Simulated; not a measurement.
# GdAlGe: parallel and opposed starts

A self-consistent run ends on one state, which hangs on the start. Several orders of GdAlGe are therefore started and their energies compared.

Program: an electronic-structure code. Level of theory: PBEsol with U = 6 eV on Gd f; plane-wave spin-polarised DFT, collinear, default PAW files, self-consistent single point. Results are calculated unless marked as measured.

## Step 1: The structure

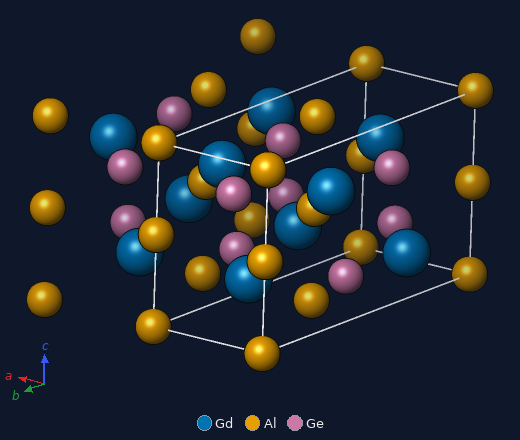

Start, viewed from a free direction; gadolinium blue, aluminium orange, germanium pink. 2×1×1 cells are drawn. This picture shows the conventional cell, with its axes. Some periodic images of atoms are drawn too.

## Step 2: Run 1 (ferro ++)

The density is converged from the given moments; the state reached depends on that start.

All moments start parallel, the simplest order.

Contents of input.yaml:

```yaml
crystal:
  lattice:
    - [2.02471542, -5.28697936, 0.0]
    - [2.02471542, 5.28697936, 0.0]
    - [0.0, 0.0, 5.78967758]
  atoms:
    - { symbol: Gd, position: [0.68931233, 0.31068767, 0.75], spin: 7.0 }
    - { symbol: Gd, position: [0.31068767, 0.68931233, 0.25], spin: 7.0 }
    - { symbol: Al, position: [0.0, 0.0, 0.0] }
    - { symbol: Al, position: [0.0, 0.0, 0.5] }
    - { symbol: Ge, position: [0.39558462, 0.60441538, 0.75] }
    - { symbol: Ge, position: [0.60441538, 0.39558462, 0.25] }
magnetization:
  spin_polarized: true
kpoints:
  mp_grid: { grid: [10, 10, 6] }
hamiltonian:
  xc: pbesol
  hubbard:
    sites: [{ species: Gd, l: f, u_eff: 6.0 }]
    projectors: ortho-atomic
scf:
  occupations: { method: fermi_dirac, width: 0.1 }
  lower_state_search: "off"
checkpoint:
  write: ground.run
  compress: false
  write_wavefunctions: false
  write_every: 100000
```

The run is started by

```bash
dft run input.yaml --threads 4 --pin off --max-ram 8192MiB --backend cpu --events-out ev --progress --plain --runs-dir out
```

Numbers of over 12 decimals in the logs are rounded to 6 here.

The program printed:

```text
Engine: dft, x86_64-unknown-linux-gnu
Pseudopotentials: kind: paw
Pseudopotential: Gd, paw, valence charge 18, recommended cutoff 420 eV (normal), Gd.paw
Pseudopotential: Al, paw, valence charge 3, recommended cutoff 420 eV (normal), Al.paw
Pseudopotential: Ge, paw, valence charge 14, recommended cutoff 420 eV (normal), Ge.paw
Functional definition: PBEsol
  exchange = pbesol_x
  correlation = pbesol_c
Crystal: 6 atoms, lattice volume = 123.953 Å³
Basis set: ecut = 420 eV, 2441 PW (Γ)
Bands: 51, of which v1, the nominal top of the filled ones, is band 35 counted from 1 (34 counted from 0)
Symmetry: 8 space group operations
Space group: Cmcm (ITA 63), of the structure as read, at distance tolerance 5.0e-5 Å
Magnetic group: BNS 63.457 (UNI 555), of the structure as read, at distance tolerance 5.0e-5 Å
k-points: 124 of 600
Non-local potential: Gd, projectors of the file, l = 0: 3, l = 1: 2, l = 2: 2, l = 3: 3
Non-local potential: Al, projectors of the file, l = 0: 2, l = 1: 2, l = 2: 1
Non-local potential: Ge, projectors of the file, l = 0: 2, l = 1: 2, l = 2: 3, l = 3: 1
PAW form: soft (Blöchl's): semilocal exchange-correlation on the pseudo side does not see the compensation charge
PAW frozen core: Gd, regenerated for the run's functional, and the local potential with it (the file was generated under x = pbe(κ = 0.804, μ = 0.219515), c = pbe(β = 0.066725))
PAW frozen core: Al, regenerated for the run's functional, and the local potential with it (the file was generated under x = pbe(κ = 0.804, μ = 0.219515), c = pbe(β = 0.066725))
PAW frozen core: Ge, regenerated for the run's functional, and the local potential with it (the file was generated under x = pbe(κ = 0.804, μ = 0.219515), c = pbe(β = 0.066725))
PAW one-centre angular grid: Gd, 590 points (default); XC on 64 Gauss nodes
PAW one-centre angular grid: Al, 110 points (default); XC on 64 Gauss nodes
PAW one-centre angular grid: Ge, 590 points (default); XC on 64 Gauss nodes
Initial density: superposition of atomic densities (chi_scale 0.1, normalization cell, long waves kept (reshape's long-wave potential 0.00 eV rms))
Starting moments: Σ|m| = 14 μB on 2 of 6 sites
Initial wavefunctions: pseudopotential atomic-orbital guess
Functional: x = pbesol(κ = 0.804, μ = 0.123457), c = pbesol(β = 0.046)
SCF iter   1: F=—  HF=-28011.051987 eV  |F-HF|=—  |Δ(HF+E_count)|=         —  Δρ=2.14e-1 (↑1.81e-1 ↓2.14e-1)  dr2=4.28e0  dr2_m=4.38e1  M=14.991 μB ∫|m|=15.392 μB  β_m=1.00  ethr=3.10e-3  ⟨swp⟩=6.7  Hψ=49333  notcnv=0  defer=1
preconditioner: auto → Kerker (q_TF=auto, 2.480 Å⁻¹)  [metal: Δε(μ)=0.002 eV  Ē_g=15.252 eV  σ=0.100 eV  W_gap=0.01  n_scr=32 (ndim 8)  ℏωp=27.1 eV  f_vac=0.000  D(μ)=2.71/eV (n_scr^D=20)]
spin=Collinear: Kerker preconditioning applied to the charge; magnetization (m = ρ↑ − ρ↓) channel mixes plain (no charge-response kernel on spin).
SCF iter   2: F=—  HF=-28002.886140 eV  |F-HF|=—  |Δ(HF+E_count)|=    8.17e0  Δρ=2.88e-2 (↑1.49e-2 ↓2.88e-2)  dr2=2.14e0  dr2_m=2.22e-1  M=14.417 μB ∫|m|=14.907 μB  β_m=0.30  ethr=3.10e-3  ⟨swp⟩=2.3  Hψ=27244  notcnv=0  defer=218
SCF iter   3: F=—  HF=-28010.204869 eV  |F-HF|=—  |Δ(HF+E_count)|=    7.32e0  Δρ=1.49e-2 (↑1.49e-2 ↓1.33e-2)  dr2=1.22e-1  dr2_m=2.04e-1  M=14.319 μB ∫|m|=14.762 μB  β_m=0.30  ethr=3.06e-3  ⟨swp⟩=2.8  Hψ=26146  notcnv=0  defer=240
SCF iter   4: F=—  HF=-28013.170868 eV  |F-HF|=—  |Δ(HF+E_count)|=    2.97e0  Δρ=1.02e-2 (↑1.02e-2 ↓8.11e-3)  dr2=2.41e-2  dr2_m=9.11e-2  M=14.281 μB ∫|m|=14.694 μB  β_m=0.30  ethr=1.74e-4  ⟨swp⟩=3.0  Hψ=28202  notcnv=0  defer=204
SCF iter   5: F=—  HF=-28014.558303 eV  |F-HF|=—  |Δ(HF+E_count)|=    1.39e0  Δρ=7.01e-3 (↑7.01e-3 ↓4.94e-3)  dr2=1.15e-2  dr2_m=3.88e-2  M=14.261 μB ∫|m|=14.655 μB  β_m=0.30  ethr=3.45e-5  ⟨swp⟩=2.2  Hψ=24133  notcnv=0  defer=215
SCF iter   6: F=—  HF=-28015.230153 eV  |F-HF|=—  |Δ(HF+E_count)|=   6.72e-1  Δρ=3.76e-3 (↑3.74e-3 ↓3.76e-3)  dr2=2.43e-4  dr2_m=1.59e-2  M=14.250 μB ∫|m|=14.629 μB  β_m=0.30  ethr=1.65e-5  ⟨swp⟩=2.0  Hψ=23803  notcnv=0  defer=215
SCF iter   7: F=—  HF=-28015.562594 eV  |F-HF|=—  |Δ(HF+E_count)|=   3.32e-1  Δρ=2.81e-3 (↑2.81e-3 ↓2.37e-3)  dr2=3.78e-4  dr2_m=7.55e-3  M=14.240 μB ∫|m|=14.607 μB  β_m=0.30  ethr=3.47e-7  ⟨swp⟩=3.2  Hψ=27292  notcnv=0  defer=215
SCF iter   8: F=—  HF=-28015.729300 eV  |F-HF|=—  |Δ(HF+E_count)|=   1.67e-1  Δρ=1.85e-3 (↑1.85e-3 ↓1.59e-3)  dr2=1.42e-4  dr2_m=3.34e-3  M=14.232 μB ∫|m|=14.590 μB  β_m=0.30  ethr=3.47e-7  ⟨swp⟩=2.0  Hψ=23748  notcnv=0  defer=215
SCF iter   9: F=—  HF=-28015.812513 eV  |F-HF|=—  |Δ(HF+E_count)|=   8.32e-2  Δρ=1.20e-3 (↑1.05e-3 ↓1.20e-3)  dr2=6.30e-5  dr2_m=1.42e-3  M=14.226 μB ∫|m|=14.576 μB  β_m=0.30  ethr=2.02e-7  ⟨swp⟩=2.0  Hψ=23764  notcnv=0  defer=215
SCF iter  10: F=—  HF=-28015.853942 eV  |F-HF|=—  |Δ(HF+E_count)|=   4.14e-2  Δρ=8.16e-4 (↑7.61e-4 ↓8.16e-4)  dr2=1.59e-5  dr2_m=7.01e-4  M=14.222 μB ∫|m|=14.566 μB  β_m=0.30  ethr=9.01e-8  ⟨swp⟩=2.0  Hψ=24102  notcnv=0  defer=223
Mixer restart at iter 10: flushing history
spin-set hold released at iteration 10 (site moments contracting): the magnetisation degrees of freedom join the quasi-Newton model from the next iteration; the mixer history was flushed
SCF iter  11: F=—  HF=-28015.874679 eV  |F-HF|=—  |Δ(HF+E_count)|=   2.07e-2  Δρ=5.72e-4 (↑5.47e-4 ↓5.72e-4)  dr2=1.50e-5  dr2_m=3.52e-4  M=14.219 μB ∫|m|=14.558 μB  β_m=0.65  ethr=2.27e-8  ⟨swp⟩=2.6  Hψ=24810  notcnv=0  defer=226
SCF iter  12: F=—  HF=-28015.895500 eV  |F-HF|=—  |Δ(HF+E_count)|=   2.08e-2  Δρ=2.01e-4 (↑2.01e-4 ↓9.39e-5)  dr2=2.59e-5  dr2_m=2.33e-5  M=14.210 μB ∫|m|=14.535 μB  β_m=0.73  ethr=2.14e-8  ⟨swp⟩=3.1  Hψ=31121  notcnv=0  defer=233
SCF iter  13: F=—  HF=-28015.895507 eV  |F-HF|=—  |Δ(HF+E_count)|=   7.02e-6  Δρ=4.25e-5 (↑4.25e-5 ↓4.10e-5)  dr2=1.23e-6  dr2_m=1.74e-6  M=14.210 μB ∫|m|=14.533 μB  β_m=0.78  ethr=2.14e-8  ⟨swp⟩=2.0  Hψ=21092  notcnv=0  defer=240
SCF iter  14: F=—  HF=-28015.895508 eV  |F-HF|=—  |Δ(HF+E_count)|=   1.77e-6  Δρ=3.15e-5 (↑3.15e-5 ↓1.50e-5)  dr2=1.76e-6  dr2_m=3.62e-7  M=14.210 μB ∫|m|=14.532 μB  β_m=0.70  ethr=1.76e-9  ⟨swp⟩=2.0  Hψ=21352  notcnv=0  defer=240
SCF iter  15: F=—  HF=-28015.895508 eV  |F-HF|=—  |Δ(HF+E_count)|=   4.75e-7  Δρ=1.30e-5 (↑1.30e-5 ↓7.65e-6)  dr2=3.13e-7  dr2_m=7.38e-8  M=14.210 μB ∫|m|=14.532 μB  β_m=0.85  ethr=1.76e-9  ⟨swp⟩=2.0  Hψ=21102  notcnv=0  defer=240
iter 16 met the thresholds in force, and the SCF goes on: an eigenvalue changes by 0.76 meV, over its tolerance of 0.50 meV (output.eigenvalues, Limitations)
SCF iter  16: F=-28015.895508 eV  HF=-28015.895508 eV  |F-HF|=2.66e-8  |Δ(HF+E_count)|=   8.55e-8  Δρ=3.10e-6 (↑3.10e-6 ↓1.76e-6)  dr2=1.63e-8  dr2_m=4.71e-9  M=14.210 μB ∫|m|=14.531 μB  β_m=0.92  ethr=1.43e-10  ⟨swp⟩=3.0  Hψ=30714  notcnv=0
SCF iter  17: F=-28015.895508 eV  HF=-28015.895508 eV  |F-HF|=3.82e-9  |Δ(HF+E_count)|=   1.53e-9  Δρ=5.88e-7 (↑5.33e-7 ↓5.88e-7)  dr2=1.02e-9  dr2_m=4.63e-11  M=14.210 μB ∫|m|=14.531 μB  ethr=2.32e-11  ⟨swp⟩=1.0  Hψ=35120  notcnv=0
SCF 1 converged in 17 iterations: F = -28015.895508 eV  dr2 = 1.02e-9
  greatest PAW one-centre occupation: 0.998 electrons in one spin orbital (limit 2), on the Ge atom at site 5 (counted from 0), in its partial waves of l = 2
SCF converged after 17 iterations
an eigenvalue changed by more than its tolerance at an iteration that met the thresholds in force, so the SCF went on 1 time: the last check found none over its tolerance
Magnetization: 14.2097 μB (42.1048 up, 27.8952 down)
Absolute magnetization: 14.5293 μB (∫|ρ↑−ρ↓|, with the PAW one-centre terms)
Spin contamination: 0.0557 ħ² per cell (⟨S²⟩ above its minimum at these occupations)
Per-site moments (μB) at R_I (Å): [(7.060403, 1.227611), (7.060403, 1.227611), (-0.028751, 1.123144), (-0.028751, 1.123144), (-0.028610, 1.123144), (-0.028610, 1.123144)]
Free energy (F): -28015.895508 eV
Harris-Foulkes:  -28015.895508 eV  (|F-HF|=3.82e-9)
Internal energy: -28015.835989 eV  (E = F + TS)
E sigma→0 (E₀):  -28015.865748 eV
Entropy (-TS):   -0.059519 eV (-9.920 meV/atom)
Fermi energy:    11.952885 eV
--- Per-component energies (eV) ---
  E_band       = -268.525684
  E_kinetic    = 1084.304285
  E_local      = -9121.443967  (includes V_loc(G=0)·N_el)
  E_nonlocal   = 1433.759555
  E_hartree    = 3957.416389
  E_xc         = -697.389690
  E_vxc        = -699.597796  (∫ρ·V_xc dr)
  E_hubbard    = 0.184060  (on-site DFT+U / exact-exchange correction)
  E_vhub       = -41.728878  (the Hubbard potential's part of the band-sum identity)
  E_paw        = -17556.148401  (= ΣΔE_a)
  E_vpaw       = -838.649627  (= ΣTr[D̂ρ^β])
  E_aug_tail   = 0.000604  (compensation charges beyond the density's cutoff)
  E_ewald      = -7119.715315
  E_core_change = 3.196492  (= ΣΔE_core)
  E_smearing   = -0.059519  (= −TS)
  E_closure    = 0.000000  (closes the sum)
  Σ components = -28015.895508   (vs F -28015.895508, Δ=0.00e0)
Occupation matrices written to <dir>
```

It took 67 s on 4 threads of Intel Xeon Platinum 8259CL at 2.50GHz (Skylake/Cascade Lake), shared host; peak memory 1.6 GiB.

Site moment by atom:

```
atom  site moment (μB)
 Gd1              7.06
 Gd2              7.06
 Al3             -0.03
 Al4             -0.03
 Ge5             -0.03
 Ge6             -0.03
```

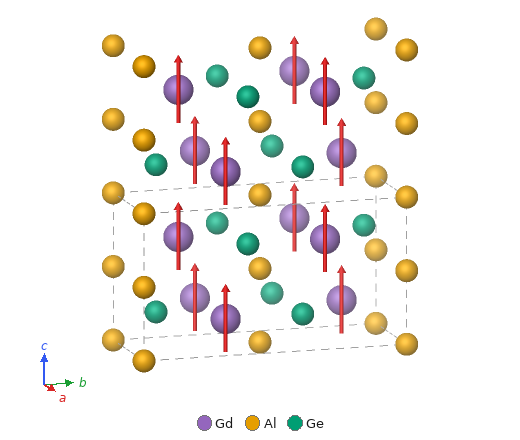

Site moment as arrows, the longest 7.06 μB. Up and down stand for the sign. Arrows give size and sign along the axis of quantisation, drawn up and down the page. 1×1×2 conventional cells are drawn. Some periodic images of atoms are drawn too.

The run ends ferromagnetic, with moments up to 7.06 μB.

## Step 3: Run 2 (antiferro +−)

Now an order with opposed moments, at the same cutoff and smearing.

input.yaml, as its differences from that of step 2:

```diff
@@ -7,3 +7,3 @@
     - { symbol: Gd, position: [0.68931233, 0.31068767, 0.75], spin: 7.0 }
-    - { symbol: Gd, position: [0.31068767, 0.68931233, 0.25], spin: 7.0 }
+    - { symbol: Gd, position: [0.31068767, 0.68931233, 0.25], spin: -7.0 }
     - { symbol: Al, position: [0.0, 0.0, 0.0] }
```

The program printed:

```text
[...]
Crystal: 6 atoms, lattice volume = 123.953 Å³
Basis set: ecut = 420 eV, 2441 PW (Γ)
Bands: 51, of which v1, the nominal top of the filled ones, is band 35 counted from 1 (34 counted from 0)
Symmetry: 4 space group operations
[...]
k-points: 124 of 600 (time reversal used)
[...]
Starting moments: Σ|m| = 14 μB on 2 of 6 sites
Starting magnetic order: antiferromagnet; an inversion exchanges its spin sublattices: spin-degenerate at every k-point
[...]
SCF iter   1: F=—  HF=-28011.333595 eV  |F-HF|=—  |Δ(HF+E_count)|=         —  Δρ=1.98e-1 (↑1.98e-1 ↓1.98e-1)  dr2=4.37e0  dr2_m=4.39e1  M=-0.000 μB ∫|m|=15.455 μB  β_m=1.00  ethr=3.10e-3  ⟨swp⟩=6.7  Hψ=50318  notcnv=0  defer=4
[...]
SCF iter  17: F=-28015.911303 eV  HF=-28015.911303 eV  |F-HF|=1.06e-8  |Δ(HF+E_count)|=   1.35e-7  Δρ=1.31e-6 (↑1.31e-6 ↓1.31e-6)  dr2=3.39e-9  dr2_m=8.33e-10  M=-0.000 μB ∫|m|=14.609 μB  ethr=7.60e-11  ⟨swp⟩=1.0  Hψ=34678  notcnv=0
SCF 1 converged in 17 iterations: F = -28015.911303 eV  dr2 = 3.39e-9
[...]
SCF converged after 17 iterations
[...]
Magnetization: -0.0000 μB (35.0000 up, 35.0000 down)
Absolute magnetization: 14.6102 μB (∫|ρ↑−ρ↓|, with the PAW one-centre terms)
[...]
Per-site moments (μB) at R_I (Å): [(7.088573, 1.227611), (-7.088573, 1.227611), (8.187767877453234e-10, 1.123144), (8.187767495929934e-10, 1.123144), (-0.00115825, 1.123144), (0.00115825, 1.123144)]
Free energy (F): -28015.911303 eV
[...]
Internal energy: -28015.853552 eV  (E = F + TS)
E sigma→0 (E₀):  -28015.882428 eV
Entropy (-TS):   -0.057751 eV (-9.625 meV/atom)
Fermi energy:    11.960546 eV
[...]
Occupation matrices written to <dir>
```

Wall time 1.9 min (4 threads); peak memory 1.6 GiB.

Site moment by atom:

| atom | site moment (μB) |
| --- | --- |
| Gd1 | 7.09 |
| Gd2 | -7.09 |
| Al3 | 0.00 |
| Al4 | 0.00 |
| Ge5 | 0.00 |
| Ge6 | 0.00 |

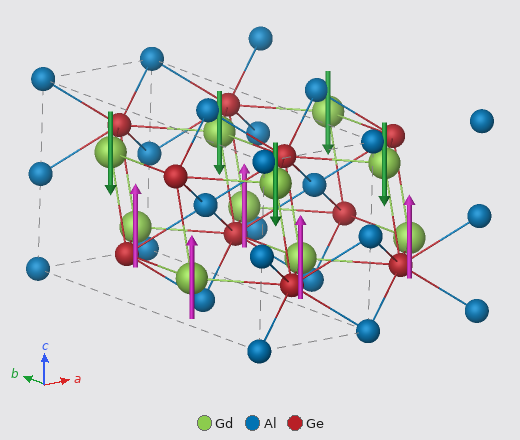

Site moment as arrows, the longest 7.09 μB. Up and down stand for the sign. Arrows give size and sign along the axis of quantisation, drawn up and down the page. The two directions have two colours. Bonds to atoms that aren't drawn are left out. 2×1×1 conventional cells are drawn. Some periodic images of atoms are drawn too.

The run ends antiferromagnetic, with moments up to 7.09 μB, 2.63 meV an atom below the first run in free energy.

## Step 4: Run 3 (antiferro q=(0,1/2,0) +−−+)

Wavevectors q are in fractions of the reciprocal vectors of the first cell as typed.

This order needs a doubled cell of 12 atoms.

input.yaml, the sections that differ from step 3:

```yaml
crystal:
  lattice:
    - [2.02471542, -5.28697936, 0.0]
    - [4.04943084, 10.57395872, 0.0]
    - [0.0, 0.0, 5.78967758]
  atoms:
    - { symbol: Gd, position: [0.68931233, 0.155343835, 0.75], spin: 7.0 }
    - { symbol: Gd, position: [0.68931233, 0.655343835, 0.75], spin: -7.0 }
    - { symbol: Gd, position: [0.31068767, 0.344656165, 0.25], spin: -7.0 }
    - { symbol: Gd, position: [0.31068767, 0.844656165, 0.25], spin: 7.0 }
    - { symbol: Al, position: [0.0, 0.0, 0.0] }
    - { symbol: Al, position: [0.0, 0.5, 0.0] }
    - { symbol: Al, position: [0.0, 0.0, 0.5] }
    - { symbol: Al, position: [0.0, 0.5, 0.5] }
    - { symbol: Ge, position: [0.39558462, 0.30220769, 0.75] }
    - { symbol: Ge, position: [0.39558462, 0.80220769, 0.75] }
    - { symbol: Ge, position: [0.60441538, 0.19779231, 0.25] }
    - { symbol: Ge, position: [0.60441538, 0.69779231, 0.25] }
kpoints:
  mp_grid: { grid: [10, 5, 6] }
# magnetization, hamiltonian, scf, checkpoint: as in step 3
```

The program printed:

```text
[...]
Crystal: 12 atoms, lattice volume = 247.905 Å³
Basis set: ecut = 420 eV, 4865 PW (Γ)
Bands: 101, of which v1, the nominal top of the filled ones, is band 70 counted from 1 (69 counted from 0)
Symmetry: 4 space group operations
[...]
k-points: 104 of 300
[...]
Starting moments: Σ|m| = 28 μB on 4 of 12 sites
[...]
Free energy (F): -56031.825371 eV
[...]
Internal energy: -56031.710740 eV  (E = F + TS)
E sigma→0 (E₀):  -56031.768055 eV
Entropy (-TS):   -0.114631 eV (-9.553 meV/atom)
Fermi energy:    11.955769 eV
[...]
Occupation matrices written to <dir>
[key lines of the parts left out:]
SCF converged after 17 iterations
Magnetization: 0.0000 μB (70.0000 up, 70.0000 down)
```

Elapsed: 2.4 min, on 4 threads; peak memory 4 GiB.

(Continued in part 2 of 2.)

[Logs and program files are shortened in this print: banners, set-up blocks, solver, clock and traceback lines can be left out without a mark of their own.]

[Logs are printed without paths, hosts, clocks, repeated set-up lines and the standing remarks that a program may print on its own settings, such as how far it seeks lower states.]

[Hosts, paths, dates, database ids (printed as entryN), source tags and the programs' standing remarks are cut or masked in the printed files.]

[Where a cell is said to come from a database of computed structures, the database is the Materials Project.]
